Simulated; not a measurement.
# P: freezing in a mode, part 2 of 2

Aim: for P, freeze in mode 22 at growing amplitude.

DFT r2SCAN, scalar-relativistic, plane waves, PAW. The steps go on from the part before.

### 10 Point x = 0.100 Å

input.yaml reads:

```yaml
crystal:
  lattice:
    - [4.8269041647, -4.290370023, 0.0039727382]
    - [4.8269041647, 4.290370023, 0.0039727382]
    - [-0.0191252913, 0.0, 5.5570947015]
  atoms:
    - { symbol: P, position: [0.8482663898, 0.8482663898, 0.2567988325] }
    - { symbol: P, position: [0.1517336102, 0.1517336102, 0.7432011675] }
    - { symbol: P, position: [0.7152768337, 0.7152768337, 0.5545779051] }
    - { symbol: P, position: [0.2847231663, 0.2847231663, 0.4454220949] }
    - { symbol: P, position: [0.5122545325, 0.7789510946, 0.2561686616] }
    - { symbol: P, position: [0.2210489054, 0.4877454675, 0.7438313384] }
    - { symbol: P, position: [0.4877454675, 0.2210489054, 0.7438313384] }
    - { symbol: P, position: [0.7789510946, 0.5122545325, 0.2561686616] }
basis:
  ecutwfc: 500
kpoints:
  mp_grid: { grid: [4, 4, 4] }
hamiltonian:
  xc: r2scan
scf:
  occupations: { method: gaussian, width: 0.05 }
output:
  forces: true
  stress: true
  eigenvalues: true
```

The run is started by

```console
$ dft run input.yaml --threads 2 --pin off --max-ram 5120MiB --backend cpu --events-out ev --progress --plain --runs-dir out
```

Standard output, cut to the lines that bear on the results:

```text
Warning: RAYON_NUM_THREADS=2 ignored (pool sized by the plan → 2); use --threads N
[...]
Pseudopotentials: kind: paw
Pseudopotential: P, paw, valence charge 5, recommended cutoff 500 eV (meta_gga), P.paw
Functional definition: r2SCAN
[...]
Crystal: 8 atoms, lattice volume = 230.167 Å³
Basis set: ecut = 500 eV, 5843 PW (Γ), exchange–correlation on 192×192×180 points (64 copies of the dense FFT grid, shifted against one another)
Bands: 28, of which v1, the nominal top of the filled ones, is band 20 counted from 1 (19 counted from 0)
Symmetry: 4 space group operations
Space group: C2/m (ITA 12), of the structure as read, at distance tolerance 6.1e-5 Å
k-points: 24 of 64
[...]
SCF iter   1: F=—  HF=-6071.769211 eV  |F-HF|=—  |Δ(HF+E_count)|=         —  Δρ=8.42e-3  dr2=3.31e-1  dr2_τ=1.56e-1  ethr=1.77e-3  ⟨swp⟩=8.7  Hψ=4242  notcnv=0
[...]
SCF iter   8: F=-6071.749140 eV  HF=-6071.749140 eV  |F-HF|=5.40e-9  |Δ(HF+E_count)|=   5.51e-8  Δρ=2.29e-6  dr2=2.38e-8  dr2_τ=9.28e-10  ethr=2.50e-10  ⟨swp⟩=11.2  Hψ=3631  notcnv=0
[...]
SCF converged after 8 iterations
Free energy (F): -6071.749140 eV
[...]
E sigma→0 (E₀):  -6071.749140 eV
Fermi energy:    2.906677 eV
[...]
--- Forces (eV/Å), atoms counted from 1 ---
  atom   1  P     -0.53290445    -0.00000000    -1.20359630
  atom   2  P      0.53290445     0.00000000     1.20359630
  atom   3  P     -0.23319331     0.00000000     2.94855324
  atom   4  P      0.23319331    -0.00000000    -2.94855324
  atom   5  P      0.38847294    -0.91027390    -0.86394755
  atom   6  P     -0.38847294    -0.91027390     0.86394755
  atom   7  P     -0.38847294     0.91027390     0.86394755
  atom   8  P      0.38847294     0.91027390    -0.86394755
[...]
--- Stress (GPa, compression-positive) ---
       -1.729095      -0.000000      -0.534005
       -0.000000      -2.988223       0.000000
       -0.534005       0.000000       6.894397
  P = ⅓ Tr σ = 0.7257 GPa (7.257 kbar)
--- Band table (eV; the first three rows and the last of 24) ---
[... band rows left out ...]
[...]
```

Wall time 9.3 s (2 threads of AMD EPYC 7R32 (Zen 2), shared host); peak memory 1 GiB.

### 11 x = -0.050 Å

input.yaml reads:

```yaml
crystal:
  lattice:
    - [4.8269041647, -4.290370023, 0.0039727382]
    - [4.8269041647, 4.290370023, 0.0039727382]
    - [-0.0191252913, 0.0, 5.5570947015]
  atoms:
    - { symbol: P, position: [0.8426980502, 0.8426980502, 0.2462670049] }
    - { symbol: P, position: [0.1573019498, 0.1573019498, 0.7537329951] }
    - { symbol: P, position: [0.7144294594, 0.7144294594, 0.5815262429] }
    - { symbol: P, position: [0.2855705406, 0.2855705406, 0.4184737571] }
    - { symbol: P, position: [0.5240311491, 0.7736305919, 0.2480490094] }
    - { symbol: P, position: [0.2263694081, 0.4759688509, 0.7519509906] }
    - { symbol: P, position: [0.4759688509, 0.2263694081, 0.7519509906] }
    - { symbol: P, position: [0.7736305919, 0.5240311491, 0.2480490094] }
basis:
  ecutwfc: 500
kpoints:
  mp_grid: { grid: [4, 4, 4] }
hamiltonian:
  xc: r2scan
scf:
  occupations: { method: gaussian, width: 0.05 }
output:
  forces: true
  stress: true
  eigenvalues: true
```

The run is started by

```console
$ dft run input.yaml --threads 2 --pin off --max-ram 5120MiB --backend cpu --events-out ev --progress --plain --runs-dir out
```

Standard output, cut to the lines that bear on the results:

```text
[...]
SCF converged after 8 iterations
Free energy (F): -6072.138510 eV
[...]
E sigma→0 (E₀):  -6072.138510 eV
Fermi energy:    2.913494 eV
[...]
--- Forces (eV/Å), atoms counted from 1 ---
  atom   1  P      0.57051358     0.00000000     0.47147977
  atom   2  P     -0.57051358    -0.00000000    -0.47147977
  atom   3  P      0.05993150    -0.00000000    -1.22891490
  atom   4  P     -0.05993150     0.00000000     1.22891490
  atom   5  P     -0.31696284     0.74459636     0.37422038
  atom   6  P      0.31696284     0.74459636    -0.37422038
  atom   7  P      0.31696284    -0.74459636    -0.37422038
  atom   8  P     -0.31696284    -0.74459636     0.37422038
[...]
--- Stress (GPa, compression-positive) ---
        1.560638      -0.000000       0.148538
       -0.000000       2.256720      -0.000000
        0.148538      -0.000000      -3.221110
  P = ⅓ Tr σ = 0.1987 GPa (1.987 kbar)
--- Band table (eV; the first three rows and the last of 24) ---
  k-point 0: bands = ["-13.7746", "-13.5736", "-6.5623", "-6.5412", "-6.5227", "-6.3927", "-6.1297", "-6.0692", "-2.7432", "-1.3798", "-0.7411", "-0.5741", "-0.5185", "-0.3331", "0.2240", "0.6687", "0.7968", "0.8011", "0.8316", "0.9217", "4.5777", "5.0324", "5.1581", "5.1869", "6.4148", [...]
[...]
```

Wall time 9.3 s (2 threads of AMD EPYC 7R32 (Zen 2), shared host); peak memory 0.99 GiB.

### 12 Point x = 0.175 Å

input.yaml reads:

```yaml
crystal:
  lattice:
    - [4.8269041647, -4.290370023, 0.0039727382]
    - [4.8269041647, 4.290370023, 0.0039727382]
    - [-0.0191252913, 0.0, 5.5570947015]
  atoms:
    - { symbol: P, position: [0.8510505595, 0.8510505595, 0.2620647464] }
    - { symbol: P, position: [0.1489494405, 0.1489494405, 0.7379352536] }
    - { symbol: P, position: [0.7157005208, 0.7157005208, 0.5411037362] }
    - { symbol: P, position: [0.2842994792, 0.2842994792, 0.4588962638] }
    - { symbol: P, position: [0.5063662242, 0.7816113459, 0.2602284877] }
    - { symbol: P, position: [0.2183886541, 0.4936337758, 0.7397715123] }
    - { symbol: P, position: [0.4936337758, 0.2183886541, 0.7397715123] }
    - { symbol: P, position: [0.7816113459, 0.5063662242, 0.2602284877] }
basis:
  ecutwfc: 500
kpoints:
  mp_grid: { grid: [4, 4, 4] }
hamiltonian:
  xc: r2scan
scf:
  occupations: { method: gaussian, width: 0.05 }
output:
  forces: true
  stress: true
  eigenvalues: true
```

The run is started by

```console
$ dft run input.yaml --threads 2 --pin off --max-ram 5120MiB --backend cpu --events-out ev --progress --plain --runs-dir out
```

Standard output, cut to the lines that bear on the results:

```text
Warning: RAYON_NUM_THREADS=2 ignored (pool sized by the plan → 2); use --threads N
[...]
Pseudopotentials: kind: paw
Pseudopotential: P, paw, valence charge 5, recommended cutoff 500 eV (meta_gga), P.paw
Functional definition: r2SCAN
[...]
Crystal: 8 atoms, lattice volume = 230.167 Å³
Basis set: ecut = 500 eV, 5843 PW (Γ), exchange–correlation on 192×192×180 points (64 copies of the dense FFT grid, shifted against one another)
Bands: 28, of which v1, the nominal top of the filled ones, is band 20 counted from 1 (19 counted from 0)
Symmetry: 4 space group operations
Space group: C2/m (ITA 12), of the structure as read, at distance tolerance 6.1e-5 Å
k-points: 24 of 64
[...]
SCF iter   1: F=—  HF=-6070.671974 eV  |F-HF|=—  |Δ(HF+E_count)|=         —  Δρ=7.48e-3  dr2=2.24e-1  dr2_τ=1.63e-1  ethr=1.77e-3  ⟨swp⟩=9.0  Hψ=4326  notcnv=0
[...]
SCF iter   8: F=-6070.691330 eV  HF=-6070.691330 eV  |F-HF|=4.19e-9  |Δ(HF+E_count)|=   4.90e-8  Δρ=2.34e-6  dr2=2.16e-8  dr2_τ=6.91e-10  ethr=2.50e-10  ⟨swp⟩=11.3  Hψ=3680  notcnv=0
[...]
SCF converged after 8 iterations
Free energy (F): -6070.691330 eV
[...]
E sigma→0 (E₀):  -6070.691330 eV
Fermi energy:    2.803145 eV
[...]
--- Forces (eV/Å), atoms counted from 1 ---
  atom   1  P     -0.38443316    -0.00000000    -2.33693614
  atom   2  P      0.38443316     0.00000000     2.33693614
  atom   3  P     -0.54773402     0.00000000     5.54090238
  atom   4  P      0.54773402    -0.00000000    -5.54090238
  atom   5  P      0.47965006    -1.14160854    -1.58605861
  atom   6  P     -0.47965006    -1.14160854     1.58605861
  atom   7  P     -0.47965006     1.14160854     1.58605861
  atom   8  P      0.47965006     1.14160854    -1.58605861
[...]
--- Stress (GPa, compression-positive) ---
       -1.734207      -0.000000      -1.197498
       -0.000000      -3.942799       0.000000
       -1.197498       0.000000      12.177359
  P = ⅓ Tr σ = 2.1668 GPa (21.668 kbar)
--- Band table (eV; the first three rows and the last of 24) ---
[... band rows left out ...]
[...]
```

It took 9.6 s on 2 threads of AMD EPYC 7R32 (Zen 2), shared host; peak memory 0.99 GiB.

### 13 The scan collected

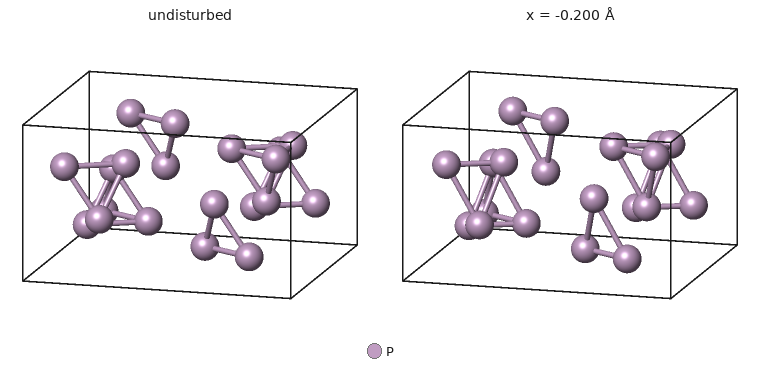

The undisturbed cell and the costliest point of the scan, at one scale, with neighbouring cells.

All points in order; energies are free energies above the reference cell:

| x (Å) | ΔE (meV/cell) | force along the mode (eV/Å) | pressure (GPa) | gap on the mesh (eV) |
| --- | --- | --- | --- | --- |
| -0.200 | 2229.1 | 22.898 | 3.3 | 2.66 |
| -0.150 | 1237.8 | 16.808 | 1.8 | 3.09 |
| -0.100 | 543.7 | 10.997 | 0.8 | 3.31 |
| -0.050 | 134.4 | 5.407 | 0.2 | 3.33 |
| 0.000 | 0.0 | -0.003 | 0.0 | 3.34 |
| 0.050 | 132.2 | -5.262 | 0.2 | 3.33 |
| 0.100 | 523.8 | -10.379 | 0.7 | 3.21 |
| 0.150 | 1167.6 | -15.347 | 1.6 | 2.93 |
| 0.175 | 1581.6 | -17.767 | 2.2 | 2.69 |
| 0.200 | 2055.5 | -20.138 | 2.8 | 2.43 |

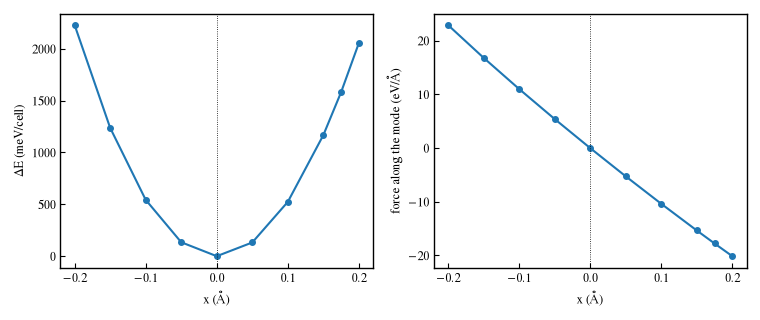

ΔE and force along the mode along the scan.

### 14 Results

This closing draws on all 2 parts.

| quantity | value |
| --- | --- |
| harmonic wavenumber of the mode | 481 cm⁻¹ |
| the same from the force at an amplitude of 0.050 Å | 481 cm⁻¹ |

In words: The force at the smallest amplitude gives 481 cm⁻¹ against 481 cm⁻¹ from the phonon run, so the curve is close to a parabola there. The undisturbed cell stays the lowest of the sampled points. The gap on the mesh stays between 2.43 and 3.34 eV.
